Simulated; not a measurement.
# P_i (6-fold void) in BP (F-43m), charge −3, part 2 of 2

How does the lattice of BP (F-43m) respond to P_i (6-fold void) at charge −3, and which states lie at the filling edge? The model is a cell of 54 host atoms with 1 P put in.

Plane-wave PAW DFT, r2SCAN; relaxation and single points of a defect supercell at fixed charge in a uniform background.

So far. Step 2 (Relaxing the atoms, r2SCAN): Among the atoms that came to bonding distance: P50–P8 2.44 Å (from 3.21); P50–P18 2.49 Å (from 3.21).

## Step 3: Single point

Level of this step: plane-wave PAW DFT, r2SCAN; single point of a charged defect supercell on the structure relaxed with r2SCAN.

This run also reports how far each state near the gap is spread.

qm3.point/input.yaml reads:

```yaml
crystal:
  checkpoint: "../qm3.relax.run"
  host: checkpoint
total_charge: -3
basis:
  ecutwfc: 500
  xc_grid: 2
hamiltonian:
  xc: r2scan
kpoints:
  mp_grid: { grid: [2, 2, 2], shift: [0.5, 0.5, 0.5] }
scf:
  occupations: { method: fixed }
  max_iter: 60
output:
  forces: true
  eigenvalues: true
  charged_corrections:
    epsilon: 9.31
    static_epsilon: 9.42
    defect_position: [0.791667, 0.125, 0.291667]
  eigenstates: { localisation: true }
  populations: true
checkpoint:
  read: "../qm3.relax.run"
  write: "../qm3.point.run"
  compress: false
  write_wavefunctions: false
  write_every: 100000
```

Command:

```
$ dft run input.yaml --threads 4 --pin off --max-ram 7536MiB --backend cpu --events-out ev --progress --plain --runs-dir out
```

Numbers of over 12 decimals in the logs are rounded to 6 here.

The program printed:

```text
[...]
crystal.checkpoint: the structure is that of <dir>, a `relax` run, at its step 15: its result, under r2scan at a charge of -3 e; 55 atoms read, 0 with a starting moment; crystal.structure_sha256 for this input is
[...]
Crystal: 55 atoms, lattice volume = 630.197 Å³
Basis set: ecut = 500 eV, 16049 PW (Γ), exchange–correlation on 144×144×144 points (8 copies of the dense FFT grid, shifted against one another)
Bands: 167, of which v1, the nominal top of the filled ones, is band 112 counted from 1 (111 counted from 0)
Symmetry: 1 space group operations
[...]
k-points: 4 of 8 (time reversal used)
[...]
SCF iter   1: F=—  HF=-25468.522313 eV  |F-HF|=—  |Δ(HF+E_count)|=         —  Δρ=5.99e-7  dr2=2.09e-9  dr2_τ=4.68e-11  ethr=2.96e-12  ⟨swp⟩=3.0  Hψ=1567  notcnv=0
[...]
SCF iter   2: F=-25468.522313 eV  HF=-25468.522313 eV  |F-HF|=5.09e-10  |Δ(HF+E_count)|=  8.04e-10  Δρ=3.82e-7  dr2=8.26e-10  dr2_τ=1.53e-11  ethr=1.00e-12  ⟨swp⟩=2.0  Hψ=1132  notcnv=0
SCF 1 converged in 2 iterations: F = -25468.522313 eV  dr2 = 8.26e-10
[...]
SCF converged after 2 iterations
Free energy (F): -25468.522313 eV
[...]
Internal energy: -25468.522313 eV  (E = F + TS)
E sigma→0 (E₀):  -25468.522313 eV
Fermi energy:    11.408192 eV
[...]
--- Forces (eV/Å), atoms counted from 1 ---
  atom   1  B      0.00048437     0.00257319    -0.00064631
  atom   2  P     -0.00158603     0.00063968     0.00092551
  atom   3  B     -0.00008156    -0.00159633    -0.00098110
  [... 3 atoms left out ...]
  atom   7  B     -0.00056609     0.00027055    -0.00051490
  [... 12 atoms left out ...]
  atom  20  P     -0.00132058     0.00213652     0.00075843
  [... 17 atoms left out ...]
  atom  38  P     -0.00109327     0.00141553     0.00175669
  atom  39  B     -0.00104255    -0.00046369    -0.00075090
  [... 2 atoms left out ...]
  atom  42  P      0.00144411    -0.00148623    -0.00022384
  atom  43  B     -0.00025986     0.00004985    -0.00016556
  [... 1 atom left out ...]
  atom  45  B      0.00083782    -0.00208133    -0.00119263
  [... 4 atoms left out ...]
  atom  50  P      0.00653899    -0.00137657     0.00186304
  [... 4 atoms left out ...]
  atom  55  P     -0.00474960     0.00274470    -0.00029489
  max |Σ_I F_I| component: 1.10e-3 eV/Å
--- Charged-cell corrections in eV (Makov–Payne, q = -3.000 e, ε = 9.310 of the electrons, 9.420 with the ions) ---
[...]
E_corr1          = +2.344744  (monopole, q²α_M/2εL)
  F Makov-Payne    = n/a  (the rows are of the electrons' constant alone; dft place-levels tells what screens the charge)
[...]
--- Band table (eV) ---
[...]
[... further k-points left out ...]
--- Löwdin populations: 55 sites ---
  site symbol       q [e]
     0      B      3.7594
     1      P      4.2808
     2      B      3.7609
  [... 3 atoms left out ...]
     6      B      3.7288
  [... 12 atoms left out ...]
    19      P      4.2212
  [... 17 atoms left out ...]
    37      P      4.2176
    38      B      3.7984
  [... 2 atoms left out ...]
    41      P      4.2897
    42      B      3.7259
  [... 1 atom left out ...]
    44      B      3.7328
  [... 4 atoms left out ...]
    49      P      4.6895
  [... 4 atoms left out ...]
    54      P      4.6850
  spilling = 0.011223 (of n_electrons = 224.000000)
```

The job ended after 25 s (4 threads of Arm Neoverse V2, shared host; peak memory 2.6 GiB; 97 s of CPU time).

From eigenstates.tsv, first k-point; energies on the run's zero. The participation number counts the atoms that a state is spread over, of 55; bands count from 0.

```csv
spin,band,energy (eV),occupation,participation,largest share on,share
both,106,8.707,2.00,19.4,P50,0.16
both,107,9.026,2.00,37.7,P55,0.09
both,108,9.208,2.00,52.1,B27,0.04
both,109,9.468,2.00,14.5,P55,0.23
both,110,9.819,2.00,11.0,P50,0.25
both,111,11.102,2.00,50.9,P50,0.04
both,112,11.290,0.00,51.3,P30,0.03
both,113,11.345,0.00,50.7,P30,0.03
both,114,11.521,0.00,51.3,P2,0.03
both,115,11.604,0.00,45.5,P24,0.04
both,116,11.662,0.00,43.4,P10,0.04
```

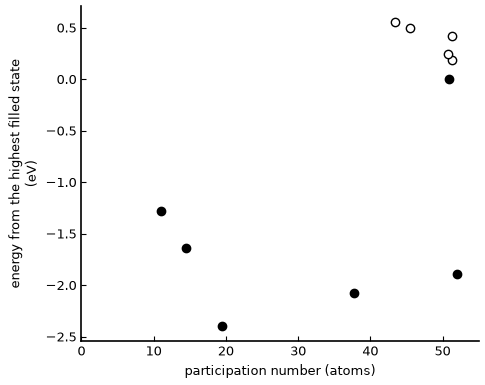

States next to the filling edge at the first k-point: energy against spread. Filled marks are occupied, open marks empty.

Valence electrons by atom (Löwdin), nearest atoms first, with the excess over far atoms of the same element, which can also hold differences between inequivalent host sites (the log counts sites from 0):

```csv
atom,distance from the centre (Å),electrons,excess
P55,0.79,4.685,0.418
B3,1.92,3.761,0.022
B39,1.96,3.798,0.059
B45,1.97,3.733,-0.006
P20,1.98,4.221,-0.046
P38,2.00,4.218,-0.050
P50,2.75,4.689,0.422
P42,2.88,4.290,0.023
```

## Step 4: Summary of results

| Item | Value |
| --- | --- |
| charge | −3 |
| total moment | none, the run has no spin polarisation |
| energy gained in the first finished relaxation of this state as set up | 7.35 eV, from the start as set up |
| largest displacement from the places given at the start | 1.03 Å |
| neighbours of P55 | B 1.85, B 1.89, P 1.98, P 2.44, P 2.49, B 2.66 Å |
| states at the filling edge | highest filled above lowest empty |

At charge −3 the cell relaxes by 7.35 eV from its start (a figure that depends in part on that start) in its first finished relaxation; after the last one (r2SCAN) atoms stand up to 1.03 Å from the places given at the start. The energy fell by 7.347 eV from the randomly displaced start; against the sites as typed, P50 ends farthest off, by 1.03 Å, once the mean shift is taken out. P55 ends 0.79 Å from where it was put, so the defect's name tells the start alone. Under r2SCAN at a 2×2×2 shifted mesh, the highest filled level lies above the lowest empty one, over k-points or spin channels, which fixed occupations don't describe. Limits: r2SCAN makes the gap too small and tends to spread out bound carriers.

[Logs are printed without paths, hosts, clocks, repeated set-up lines and the standing remarks that a program may print on its own settings, such as how far it seeks lower states.]

[Hosts, paths, dates, database ids (printed as entryN), source tags and the programs' standing remarks are cut or masked in the printed files.]

[A defect's name tells the site on which it was built; relaxed atoms can leave that site.]

[For some hosts the program warned that the k-mesh of the response run may be too coarse for force constants and the static dielectric constant; such warnings are not shown here.]
